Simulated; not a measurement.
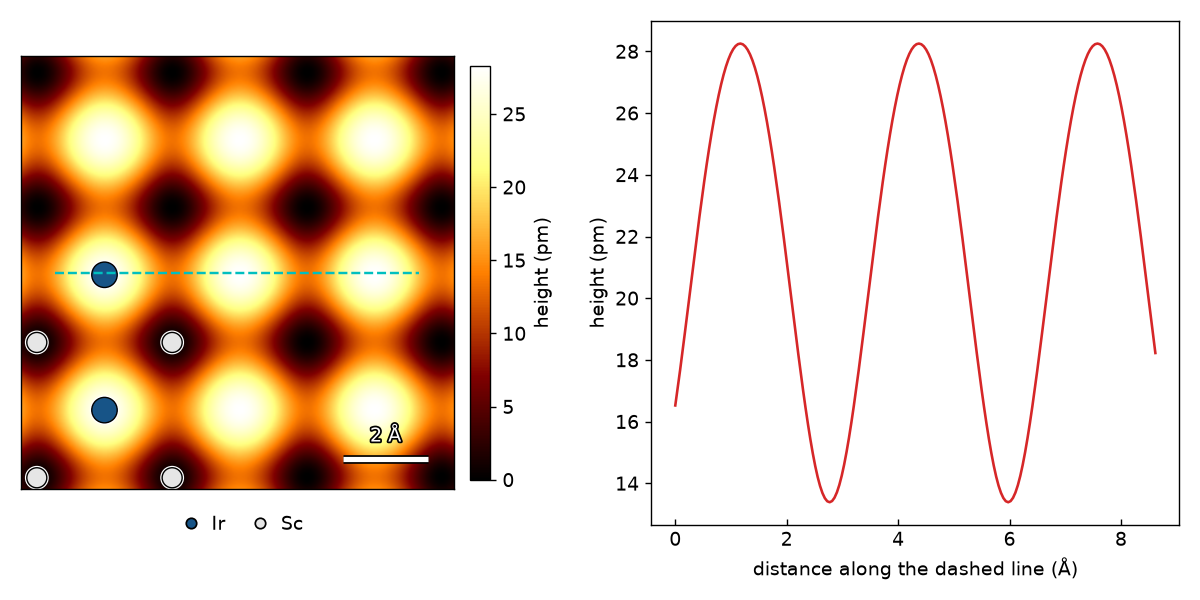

Constant-current image at a set point of 4.6 × 10⁻⁴ e/Å³ of ScIr(100) (Pm-3m bulk, 8 atomic planes (those closer than 0.6 Å count as one), 11 Å, Ir-terminated), sample bias +0.50 V. The atoms seen from above are drawn over one corner (deeper ones smaller). The right panel is the profile along the dashed line.

Tersoff–Hamann simulation (s-wave tip); biases are sample biases. Bias windows are sharp sums over the levels of the k mesh.

Level of theory: DFT LDA, scalar-relativistic, plane waves, PAW. Cutoff 420 eV, 16 × 16 k-points, Gaussian smearing 0.1 eV, dipole correction. The slab is a cut without reconstruction beyond its cell, at the source's lattice constants, with its lower half held fixed and the rest relaxed. No spin polarisation. Spin–orbit coupling is left out; with Ir it can shift levels and gaps. The run couldn't confirm all of its levels under its output density. The run warns that the functional's potential is rough in the thin density of the vacuum, where the tip is; weak contrasts and barriers may feel it. On this mesh the free atoms still feel up to 0.16 eV/Å.

The calculation's input:

```yaml
crystal:
  lattice:
    - [3.206, 0.0, 0.0]
    - [0.0, 3.206, 0.0]
    - [0.0, 0.0, 29.2210001699]
  atoms:
    - { symbol: Sc, position: [0.5, 0.5, 0.3079976711] }
    - { symbol: Ir, position: [0.0, 0.0, 0.3628554808] }
    - { symbol: Sc, position: [0.5, 0.5, 0.4177132905] }
    - { symbol: Ir, position: [0.0, 0.0, 0.4725711002] }
    - { symbol: Sc, position: [0.5, 0.5, 0.5265067322] }
    - { symbol: Ir, position: [0.0, 0.0, 0.577092417] }
    - { symbol: Sc, position: [0.5, 0.5, 0.6345469008] }
    - { symbol: Ir, position: [0.0, 0.0, 0.6765623752] }
basis:
  ecutwfc: 420.0
  fft_grid_basis: typed
kpoints:
  mp_grid: { grid: [16, 16, 1] }
hamiltonian:
  xc: lda
  pseudopotentials: { kind: paw }
scf:
  occupations: { method: gaussian, width: 0.1 }
output:
  forces: true
  eigenvalues: true
  band_densities:
    - { e_range: [-2.0, -1.0] }
    - { e_range: [-1.0, -0.5] }
    - { e_range: [-0.5, -0.25] }
    - { e_range: [-0.25, 0.0] }
    - { e_range: [0.0, 0.25] }
    - { e_range: [0.25, 0.5] }
    - { e_range: [0.5, 1.0] }
    - { e_range: [1.0, 1.5] }
  band_residual_tolerance: 1.0e-05
  write_potential: true
  elf: true
  write_density: true
  volumetric_format: npy
efield:
  axis: 3
  dipole_correction: true
  ramp_width: 0.04
checkpoint:
  read: start.run
  write: ck
  compress: false
  write_wavefunctions: false
  write_every: 100000
```

Launched as:

```sh
dft run input.yaml --threads 1 --pin off --max-ram 2211MiB --backend cpu --events-out ev --progress --plain --runs-dir out
```

Cost without the relaxation before it: 3.6 min on 1 thread of Arm Neoverse V2, with other jobs on the host, peak memory 0.92 GiB.

### What lies under the maxima and minima of this image?

The brightest spots lie over the top Ir atoms; the darkest points are over the Sc atoms 1.2 Å below the top plane. The corrugation is 28 pm at a mean tip height of 3.0 Å.
